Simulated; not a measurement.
## Geometry relaxation of C (part 1 of 4)

- system: C (slab, 11 atoms in the cell)
- method: DFT LDA, scalar-relativistic, plane waves, PAW, PAW set soft_1, spin-polarised

The structure derives from an entry of the Crystallography Open Database. The input holds or restrains some coordinates. Forces given for the steps count only the free coordinates. Figures and captions count atoms from 1; the log counts them from 0 in places.

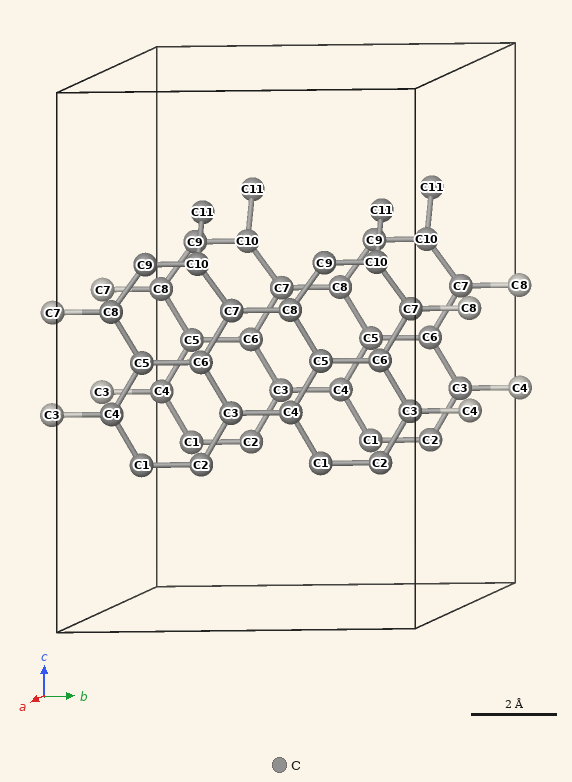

Figure 1. The structure as given in the input (ball-and-stick view of the 2 × 2 repeat of the cell, with the vacuum cut short, seen slightly off an axis; neighbours outside the cell are drawn fainter; atoms are numbered from 1 in the order of the input). An atom can appear more than once, as a periodic image. Near neighbours in the periodic cell (some may lie outside the picture): C has 2 C at 1.23 to 1.41 Å; C has 3 C at 1.23 to 1.43 Å; C has 1 C at 1.39 Å.

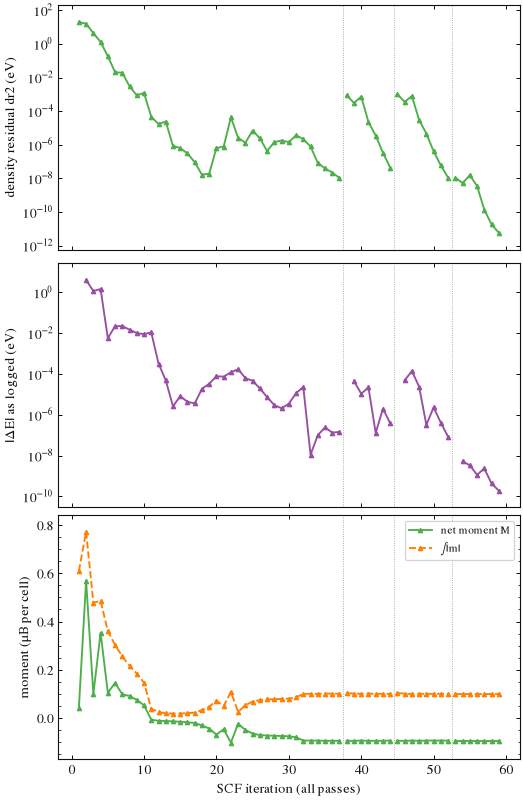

Figure 2. Convergence of the self-consistent field: density residual dr2, size of the energy change and magnetic moment against the SCF iteration. The dotted lines part the SCF passes of the relaxation: geometry steps, rejected trials and re-solves on a re-selected basis. The passes take 37, 7, 8 and 7 iterations. The net moment goes from 0.0 to −0.1 μB per cell, with excursions between −0.1 and 0.6 on the way.

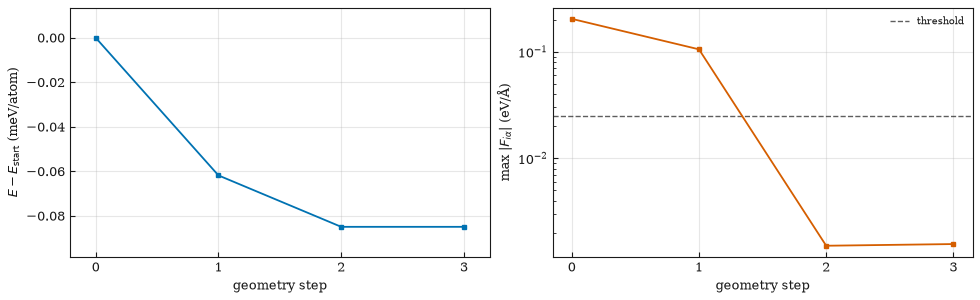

Figure 3. Progress of the restrained relaxation, step by step (the first geometry is step 0 here and step 1 in the log). Over 3 geometry steps the energy falls by 0.1 meV per atom. The largest force component goes from 0.2 to 0.0016 eV/Å. The largest move is that of C11, 0.009 Å. The lattice vectors keep their values. Among the contacts that change: C10–C11 1.389 → 1.396 Å. (Atoms are counted from 1 in the order of the input.)

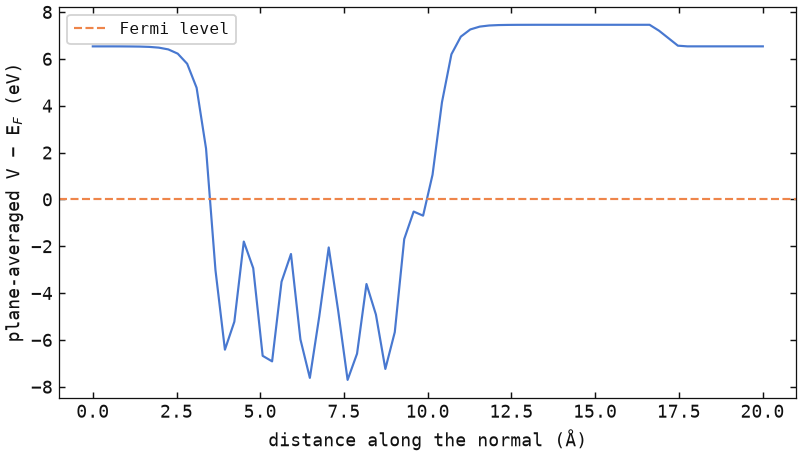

Figure 4. Plane average of the electrostatic potential energy of an electron across the cell, from the Fermi level. The vacuum level lies 7.45 eV above the Fermi level on the upper side and 6.53 eV on the lower.

The input and output of the run follow.

**Input**
```yaml
crystal:
  lattice:
    - [3.600775878, 0.0, 0.0]
    - [-1.659706549, 3.895390621, 0.0]
    - [0.0, 0.0, 20.2916832249]
  atoms:
    - { symbol: C, position: [0.500225802, 0.3334086007, 0.1971250958] }
    - { symbol: C, position: [0.499774198, 0.6665913993, 0.1971250958] }
    - { symbol: C, position: [0.500225802, 0.8334086007, 0.2573624142] }
    - { symbol: C, position: [0.499774198, 0.1665913993, 0.2573624142] }
    - { symbol: C, position: [0.500091611, 0.3353041227, 0.3175585836] }
    - { symbol: C, position: [0.499908389, 0.6646958773, 0.3175585836] }
    - { symbol: C, position: [0.500124519, 0.8366737309, 0.3780040013] }
    - { symbol: C, position: [0.499875481, 0.1633262691, 0.3780040013] }
    - { symbol: C, position: [0.5003807576, 0.3543365541, 0.4332653495] }
    - { symbol: C, position: [0.4996192424, 0.6456634459, 0.4332653495] }
    - { symbol: C, position: [1.2503807576, 0.6043365541, 0.4876220047], spin: 2.0 }
basis:
  ecutwfc: 420
kpoints:
  mp_grid: { grid: [8, 7, 1] }
hamiltonian:
  xc: lda
  pseudopotentials: { kind: paw, paw: { folder: soft_1 } }
scf:
  occupations: { method: gaussian, width: 0.05 }
output:
  forces: true
  eigenvalues: true
  populations: true
magnetization:
  spin_polarized: true
relax:
  adjacent_minimum: "off"
  f_tol: 0.025
  max_steps: 16
  constraints: [{ sites: [0, 1, 2, 3, 4, 5, 6, 7, 8, 9] }, { sites: [10], fix: xy }]
efield:
  axis: 3
  dipole_correction: true
  ramp_width: 0.04
```

Launch command:
```bash
dft run input.yaml --threads 2 --pin off --max-ram 6144MiB --backend cpu --events-out ev --progress --plain --runs-dir out
```

**Log**
```
Warning: [file] the record states the generating functional pbe (its physics header spells it `PBE`), which answers neither for hamiltonian.xc's functional nor for the lda family's — results may be inconsistent (PPs are generated against a specific XC)
Engine: dft, aarch64-unknown-linux-gnu
Pseudopotentials: kind: paw
Pseudopotential: C, paw, valence charge 4, recommended cutoff 420 eV (normal), [file]
Functional definition: SPW92
  exchange = slater_x
  correlation = pw_c
Crystal: 11 atoms, lattice volume = 284.620 Å³
Basis set: ecut = 420 eV, 5505 PW (Γ)
Bands: 34, of which v1, the nominal top of the filled ones, is band 22 counted from 1 (21 counted from 0)
Symmetry: 1 space group operations
k-points: 29 of 56 (time reversal used)
Non-local potential: C, projectors of the file, l = 0: 2, l = 1: 2, l = 2: 1
PAW form: soft (Blöchl's): semilocal exchange-correlation on the pseudo side does not see the compensation charge
PAW frozen core: C, regenerated for the run's functional, and the local potential with it (the file was generated under x = pbe(κ = 0.804, μ = 0.2195149727645171), c = pbe(β = 0.06672455060314922))
PAW one-centre angular grid: C, 110 points (default); XC on 64 Gauss nodes
Initial density: superposition of atomic densities (neutral atoms: chi_scale 0, normalization atom)
Starting moments: Σ|m| = 2 μB on 1 of 11 sites
Initial wavefunctions: pseudopotential atomic-orbital guess
Functional: x = slater, c = lda
```

A run of the LDA relaxation behind this (11 atoms in its input) needed 6.3 min (wall time) on 2 threads of Arm Neoverse N1, with a peak memory of 0.71 GiB. The host was shared, and the program was a development build.
